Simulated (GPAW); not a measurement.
IrO2 (P4_2/mnm), O K edge of atom 3, with 1 Ir at 1.96 Å and 2 Ir at 2.00 Å (distorted trigonal planar, site symmetry m2m). Method: GPAW, PBE, excited-electron core hole (neutral cell), 12-atom cell with 5.5 Å between holes, 7×7×7 k points, dipole transitions, Gaussian full width 0.9 eV up to 4 eV, rising linearly to 3.5 eV at 25 eV, without spin-orbit coupling.

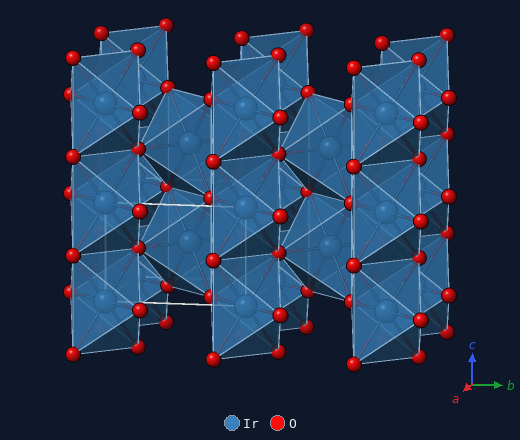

The structure (iridium blue, oxygen red). 1×2×2 cells are drawn. Some periodic images of atoms are drawn too.

```xyz
6
Lattice="4.5051 0.0000 0.0000 0.0000 4.5051 0.0000 0.0000 0.0000 3.1586" Properties=species:S:1:pos:R:3 pbc="T T T"
Ir    2.2525    2.2525    1.5793
Ir    0.0000    0.0000    0.0000
O     3.6388    0.8663    1.5793
O     3.1189    3.1189    0.0000
O     0.8663    3.6388    1.5793
O     1.3862    1.3862    0.0000
```

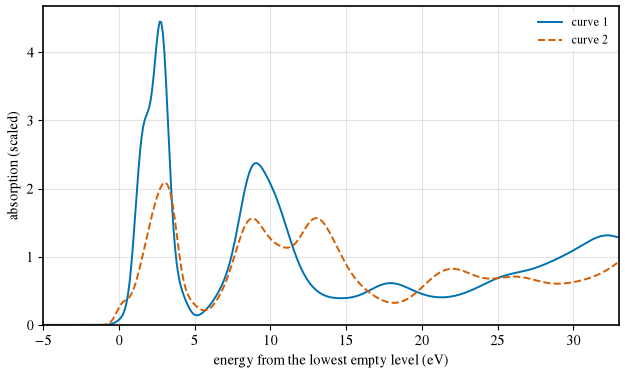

Energy from the lowest empty level; a common scale on which the isotropic spectrum has a mean of 1 over the first 20 eV.

Q: The curves are for the electric vector along different Cartesian axes of the cell as given, averaged over the symmetry-equivalent atoms. Which is which?

Curve 1: along z (c), main maxima 2.7 eV (4.45), 9.1 eV (2.37) and 17.9 eV (0.61). Curve 2: along x (⊥ c) (the other in-plane axis gives the same curve within 3 %), main maxima 3.0 eV (2.09), 8.8 eV (1.56) and 13.0 eV (1.57). A K edge sees empty p states; the first features are O p mixed into the empty d states of the Ir neighbours, and the broad ones above probably into the cations' higher empty bands. Each direction probes the empty orbitals that point along it. The unit cell's mesh shows no gap over 0.35 eV. That is right for a metallic compound; for a small-gap or correlated insulator it would be the fault of the functional or of the assumed magnetic order, and the hole would be screened too well. The holes are only 5.5 Å apart, so the shape is probably not converged with cell size; no larger cell was run here.

Measured cost of the runs behind these results (GPAW, PBE, IrO2, cutoff 500 eV), all on 4 MPI ranks of Arm Neoverse V1, shared host:

| run | atoms | k-mesh | spectrum's k-mesh | empty bands | core hole | wall time |
| --- | --- | --- | --- | --- | --- | --- |
| SCF | 6 | 6×6×8 | – | – | – | 22 s |
| core-level spectrum | 12 | 5×5×5 | 7×7×7 | 99 | XCH | 6 min |

[Banner, clock and machine lines of the logs are left out without a mark of their own.]

[Logs are printed without paths, hosts, clocks, repeated set-up lines and the standing remarks that a program may print on its own settings, such as how far it seeks lower states.]

[Hosts, paths, dates, database ids (printed as entryN), source tags and the programs' standing remarks are cut or masked in the printed files.]

[Lists of maxima count a maximum above −3 eV only where it reaches 4 % of the highest in the window and stands out from its surroundings by 2 % of it (1.5 % where it reaches 55 %); shoulders and weaker maxima are passed over, and of the rest the first, up to two pre-edge ones and the few strongest are named.]
